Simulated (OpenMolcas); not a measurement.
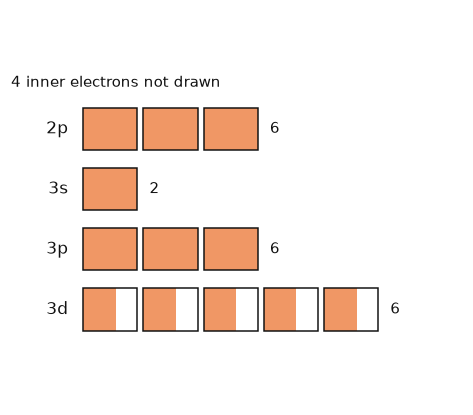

The outer shells of the leading configuration of the lowest level: a box for each of the 2l + 1 orbitals, shaded by the share of the shell that is filled, with the electron count at the right.

**Co³⁺: multiconfigurational calculation (part 1 of 2)**

System: Co³⁺, among 4 point charges of −1.3 e at 2.14 Å, tetrahedron (Td), whose field is part of the energies.
Method: state-averaged CASSCF, active space 6 electrons in the shell 3d, basis ANO-RCC-VDZP, DKH2 scalar Hamiltonian, spin-orbit coupling by RASSI with atomic mean-field integrals (OpenMolcas).

### The input
```
&GATEWAY
Coord
1

Co 0.0 0.0 0.0
Basis=ANO-RCC-VDZP
Group=NoSym
NoMove
AngMom=0.0 0.0 0.0
AMFI
XField
4 Angstrom 0
1.235530 1.235530 1.235530 -1.300000
1.235530 -1.235530 -1.235530 -1.300000
-1.235530 1.235530 -1.235530 -1.300000
-1.235530 -1.235530 1.235530 -1.300000
&SEWARD
&RASSCF
FileOrb=start.orb
Symmetry=1
Spin=5
nActEl=6 0 0
Inactive=9
Ras2=5
CIRoot=5 5 1
SDav=5
CIMx=300
Iter=120 100
PrWF=0.3
OrbListing=Nothing
MaxOrb=0
>>> COPY $Project.JobIph JOB001
&RASSCF
FileOrb=start.orb
Symmetry=1
Spin=3
nActEl=6 0 0
Inactive=9
Ras2=5
CIRoot=45 45 1
SDav=45
CIMx=300
Iter=120 100
PrWF=0.3
OrbListing=Nothing
MaxOrb=0
>>> COPY $Project.JobIph JOB002
&RASSCF
FileOrb=start.orb
Symmetry=1
Spin=1
nActEl=6 0 0
Inactive=9
Ras2=5
CIRoot=50 50 1
SDav=50
CIMx=300
Iter=120 100
PrWF=0.3
OrbListing=Nothing
MaxOrb=0
>>> COPY $Project.JobIph JOB003
&RASSI
NrOfJobIphs=3 5 45 50
1 2 3 4 5
1 2 3 4 5 6 7 8 9 10 11 12 13 14 15 16 17 18 19 20 21 22 23 24 25 26 27
28 29 30 31 32 33 34 35 36 37 38 39 40 41 42 43 44 45
1 2 3 4 5 6 7 8 9 10 11 12 13 14 15 16 17 18 19 20 21 22 23 24 25 26 27
28 29 30 31 32 33 34 35 36 37 38 39 40 41 42 43 44 45 46 47 48 49 50
IphNames
JOB001
JOB002
JOB003
EJob
SpinOrbit
DIPRint=1.0
SOCoupling=1000.0
Subsets=2
Property=9
'ANGMOM' 1 'ANGMOM' 2 'ANGMOM' 3 'MLTPL  1' 1 'MLTPL  1' 2 'MLTPL  1' 3
'AMFI' 1 'AMFI' 2 'AMFI' 3
SOProperty=3
'ANGMOM' 1 'ANGMOM' 2 'ANGMOM' 3
```

The file start.orb holds starting orbitals from an earlier step. A driver script formed the levels outside the program, from RASSI's spin-orbit matrix and the active-space energies, averaged over the components of each term or state.

Hardware: 1 thread of Arm Neoverse V2, 24 GiB of memory available, shared host.

Launched with:
```bash
OMP_NUM_THREADS=1 MOLCAS_MEM=1689 MOLCAS_PROJECT=a pymolcas a.inp > a.log  # once for each step of the input, in one work folder
```

### The program's output (extracts)
```
--- SEWARD ---
Basis set label: CO.ANO-RCC...5S4P2D1F.

      Electronic valence basis set:
      ------------------
      Associated Effective Charge  27.000000 au
      Associated Actual Charge     27.000000 au
      Nuclear Model: Point charge

      Shell  nPrim  nBasis  Cartesian Spherical Contaminant
         s      21       5        X
         p      15       4        X
         d      10       2                 X
         f       6       1                 X
                  Relativistic Douglas-Kroll-Hess integrals:
                    - DKH order of Hamiltonian: 2
                    - DKH order of Properties : 0
                  Atomic mean-field integrals
--- RASSCF ---
Wave function specifications:
      -----------------------------

      Number of closed shell electrons          18
      Number of electrons in active shells       6
      Max number of holes in RAS1 space          0
      Max nr of electrons in RAS3 space          0
      Number of inactive orbitals                9
      Number of active orbitals                  5
      Number of secondary orbitals              20
      Spin quantum number                      2.0
      State symmetry                             1
Orbital specifications:
      -----------------------

      Symmetry species                           1
                                                 a
      Frozen orbitals                            0
      Inactive orbitals                          9
      Active orbitals                            5
      RAS1 orbitals                              0
      RAS2 orbitals                              5
      RAS3 orbitals                              0
      Secondary orbitals                        20
      Deleted orbitals                           0
      Number of basis functions                 34
      Number of CSFs                             5
      Number of root(s) required                 5
      Iter CI   SX   CI       RASSCF       Energy    max ROT     max BLB   max BLB  Level Ln srch  Step   QN
          iter iter root      energy       change     param      element    value   shift minimum  type update
 Nr of preliminary CI iterations:   1
      Total energies have been shifted. Add                -1000.00 au
        1   1    6    0  -393.36429092    0.00E+00  -1.69E-01*  11  24 1  4.82E-01*  0.00   0.00    SX    NO
        2   1    7    0  -393.64698499   -2.83E-01* -7.15E-02    8  21 1  3.52E-01*  0.00   0.00    SX    NO
        3   1    6    0  -393.67812087   -3.11E-02*  5.53E-02    7  20 1 -1.64E-01*  0.00   0.00    SX    NO
        4   1    6    0  -393.69227648   -1.42E-02*  3.71E-02    9  22 1  1.23E-01*  0.00   0.00    SX    NO
        5   1    6    0  -393.69751947   -5.24E-03* -1.45E-02    8  21 1 -8.37E-02*  0.00   0.58    LS   YES
        6   1    5    0  -393.70328863   -5.77E-03* -1.40E-03   12  25 1  4.39E-03*  0.00   1.07    QN   YES
        7   1    4    0  -393.70332001   -3.14E-05*  4.04E-05    9  22 1  5.17E-04*  0.00   1.00    QN   YES
        8   1    4    0  -393.70332012   -1.15E-07* -5.82E-06    8  21 1  6.53E-05   0.00   1.13    QN   YES
        9   1    3    0  -393.70332012   -1.94E-09  -1.06E-06    8  21 1 -1.73E-06   0.00   0.98    QN   YES
      Convergence after  9 iterations
       10   1    3    0  -393.70332012   -5.46E-12  -1.06E-06    8  13 1  2.05E-07   0.00   0.98    QN   YES
      Natural orbitals and occupation numbers for root  1
      sym 1:   1.000000   1.000000   2.000000   1.000000   1.000000
      Natural orbitals and occupation numbers for root  2
      sym 1:   1.000000   1.000000   1.000000   1.000000   2.000000
      Natural orbitals and occupation numbers for root  3
      sym 1:   1.000000   2.000000   1.000000   1.000000   1.000000
::    RASSCF root number  1 Total energy:  -1393.70533257
::    RASSCF root number  2 Total energy:  -1393.70533257
::    RASSCF root number  3 Total energy:  -1393.70197849
::    RASSCF root number  4 Total energy:  -1393.70197849
::    RASSCF root number  5 Total energy:  -1393.70197849
--- RASSCF ---
Wave function specifications:
      -----------------------------

      Number of closed shell electrons          18
      Number of electrons in active shells       6
      Max number of holes in RAS1 space          0
      Max nr of electrons in RAS3 space          0
      Number of inactive orbitals                9
      Number of active orbitals                  5
      Number of secondary orbitals              20
      Spin quantum number                      1.0
      State symmetry                             1
Orbital specifications:
      -----------------------

      Symmetry species                           1
                                                 a
      Frozen orbitals                            0
      Inactive orbitals                          9
      Active orbitals                            5
      RAS1 orbitals                              0
      RAS2 orbitals                              5
      RAS3 orbitals                              0
      Secondary orbitals                        20
      Deleted orbitals                           0
      Number of basis functions                 34
      Number of CSFs                            45
      Number of root(s) required                45
      Iter CI   SX   CI       RASSCF       Energy    max ROT     max BLB   max BLB  Level Ln srch  Step   QN
          iter iter root      energy       change     param      element    value   shift minimum  type update
 Nr of preliminary CI iterations:   1
      Total energies have been shifted. Add                -1000.00 au
        1   1    5    0  -393.52408206    0.00E+00   1.03E-02   10  23 1 -2.14E-02*  0.00   0.00    SX    NO
        2   1    6    0  -393.52462096   -5.39E-04* -5.26E-03    7  20 1 -2.10E-02*  0.00   0.00    SX    NO
        3   1    6    0  -393.52474957   -1.29E-04* -4.10E-03    7  20 1  1.24E-02*  0.00   0.00    SX    NO
        4   1    6    0  -393.52481223   -6.27E-05*  2.92E-03    7  20 1 -9.33E-03*  0.00   0.00    SX    NO
        5   1    5    0  -393.52484537   -3.31E-05*  1.22E-03    7  20 1  6.69E-03*  0.00   0.58    LS   YES
        6   1    4    0  -393.52488124   -3.59E-05*  9.53E-06   10  23 1 -3.02E-05   0.00   1.01    QN   YES
        7   1    3    0  -393.52488124   -1.51E-09  -4.52E-07    7  20 1 -3.09E-06   0.00   1.03    QN   YES
      Convergence after  7 iterations
        8   1    3    0  -393.52488124   -3.18E-12  -4.52E-07    7  20 1 -4.57E-07   0.00   1.03    QN   YES
      Natural orbitals and occupation numbers for root  1
      sym 1:   0.823820   1.028234   1.571691   1.550759   1.025495
      Natural orbitals and occupation numbers for root  2
      sym 1:   1.027457   0.823339   1.567525   1.555137   1.026543
      Natural orbitals and occupation numbers for root  3
      sym 1:   1.026107   1.027429   1.548914   1.573409   0.824140
::    RASSCF root number  1 Total energy:  -1393.58893239
::    RASSCF root number  2 Total energy:  -1393.58893239
::    RASSCF root number  3 Total energy:  -1393.58893239
::    RASSCF root number  4 Total energy:  -1393.58830292
::    RASSCF root number  5 Total energy:  -1393.58830292
::    RASSCF root number  6 Total energy:  -1393.58635510
::    RASSCF root number  7 Total energy:  -1393.58635510
::    RASSCF root number  8 Total energy:  -1393.58635510
::    RASSCF root number  9 Total energy:  -1393.58563400
::    RASSCF root number 10 Total energy:  -1393.58563400
::    RASSCF root number 11 Total energy:  -1393.58563400
::    RASSCF root number 12 Total energy:  -1393.57424809
::    RASSCF root number 13 Total energy:  -1393.57424809
::    RASSCF root number 14 Total energy:  -1393.57424809
::    RASSCF root number 15 Total energy:  -1393.57077196
::    RASSCF root number 16 Total energy:  -1393.56986919
::    RASSCF root number 17 Total energy:  -1393.56986919
::    RASSCF root number 18 Total energy:  -1393.56986919
::    RASSCF root number 19 Total energy:  -1393.56835723
::    RASSCF root number 20 Total energy:  -1393.56835723
::    RASSCF root number 21 Total energy:  -1393.56835723
::    RASSCF root number 22 Total energy:  -1393.55808345
::    RASSCF root number 23 Total energy:  -1393.55704902
::    RASSCF root number 24 Total energy:  -1393.55704902
::    RASSCF root number 25 Total energy:  -1393.55704902
::    RASSCF root number 26 Total energy:  -1393.55664513
::    RASSCF root number 27 Total energy:  -1393.55664513
::    RASSCF root number 28 Total energy:  -1393.55475337
::    RASSCF root number 29 Total energy:  -1393.55475337
::    RASSCF root number 30 Total energy:  -1393.55475337
--- RASSCF ---
Wave function specifications:
      -----------------------------

      Number of closed shell electrons          18
      Number of electrons in active shells       6
      Max number of holes in RAS1 space          0
      Max nr of electrons in RAS3 space          0
      Number of inactive orbitals                9
      Number of active orbitals                  5
      Number of secondary orbitals              20
      Spin quantum number                      0.0
      State symmetry                             1
Orbital specifications:
      -----------------------

      Symmetry species                           1
                                                 a
      Frozen orbitals                            0
      Inactive orbitals                          9
      Active orbitals                            5
      RAS1 orbitals                              0
      RAS2 orbitals                              5
      RAS3 orbitals                              0
      Secondary orbitals                        20
      Deleted orbitals                           0
      Number of basis functions                 34
      Number of CSFs                            50
      Number of root(s) required                50
      Iter CI   SX   CI       RASSCF       Energy    max ROT     max BLB   max BLB  Level Ln srch  Step   QN
          iter iter root      energy       change     param      element    value   shift minimum  type update
 Nr of preliminary CI iterations:   1
      Total energies have been shifted. Add                -1000.00 au
        1   1    5    0  -393.43606085    0.00E+00  -4.96E-03   12  25 1 -1.03E-02*  0.00   0.00    SX    NO
        2   1    6    0  -393.43619486   -1.34E-04* -2.56E-03    7  20 1 -1.05E-02*  0.00   0.00    SX    NO
        3   1    5    0  -393.43622668   -3.18E-05* -2.00E-03    7  20 1  6.21E-03*  0.00   0.00    SX    NO
        4   1    5    0  -393.43624244   -1.58E-05* -1.43E-03    7  20 1 -4.69E-03*  0.00   0.00    SX    NO
        5   1    5    0  -393.43625076   -8.32E-06* -5.98E-04    7  20 1  3.37E-03*  0.00   0.58    LS   YES
        6   1    3    0  -393.43625992   -9.16E-06* -3.27E-06   12  25 1 -9.37E-06   0.00   1.00    QN   YES
        7   1    2    0  -393.43625992   -2.11E-10   2.62E-07    7  20 1 -1.99E-06   0.00   1.09    QN   YES
      Convergence after  7 iterations
        8   1    2    0  -393.43625992   -1.59E-12   2.62E-07    7  20 1 -8.07E-08   0.00   1.09    QN   YES
      Natural orbitals and occupation numbers for root  1
      sym 1:   0.805807   1.722419   1.489131   1.109409   0.873233
      Natural orbitals and occupation numbers for root  2
      sym 1:   0.749557   1.489131   1.722419   1.053159   0.985733
      Natural orbitals and occupation numbers for root  3
      sym 1:   1.043020   0.952334   1.923717   1.247869   0.833060
::    RASSCF root number  1 Total energy:  -1393.53130101
::    RASSCF root number  2 Total energy:  -1393.53130101
::    RASSCF root number  3 Total energy:  -1393.53104608
::    RASSCF root number  4 Total energy:  -1393.53104608
::    RASSCF root number  5 Total energy:  -1393.53104608
::    RASSCF root number  6 Total energy:  -1393.53026785
::    RASSCF root number  7 Total energy:  -1393.52812396
::    RASSCF root number  8 Total energy:  -1393.52812396
::    RASSCF root number  9 Total energy:  -1393.52812396
::    RASSCF root number 10 Total energy:  -1393.52788530
::    RASSCF root number 11 Total energy:  -1393.52788530
::    RASSCF root number 12 Total energy:  -1393.52788530
::    RASSCF root number 13 Total energy:  -1393.52771442
::    RASSCF root number 14 Total energy:  -1393.52178001
::    RASSCF root number 15 Total energy:  -1393.52178001
::    RASSCF root number 16 Total energy:  -1393.52178001
::    RASSCF root number 17 Total energy:  -1393.51924087
::    RASSCF root number 18 Total energy:  -1393.51924087
::    RASSCF root number 19 Total energy:  -1393.51802753
::    RASSCF root number 20 Total energy:  -1393.51802753
::    RASSCF root number 21 Total energy:  -1393.51802753
::    RASSCF root number 22 Total energy:  -1393.51669287
::    RASSCF root number 23 Total energy:  -1393.48911095
::    RASSCF root number 24 Total energy:  -1393.47583823
::    RASSCF root number 25 Total energy:  -1393.47583823
::    RASSCF root number 26 Total energy:  -1393.47275028
::    RASSCF root number 27 Total energy:  -1393.47275028
::    RASSCF root number 28 Total energy:  -1393.47275028
::    RASSCF root number 29 Total energy:  -1393.43781705
::    RASSCF root number 30 Total energy:  -1393.43781705
```

(Continued in part 2.) Outcome of the run: converged.

Timing: the OpenMolcas run behind this needed 19 s of wall time on one thread of Arm Neoverse V2. The machine was shared with other jobs.
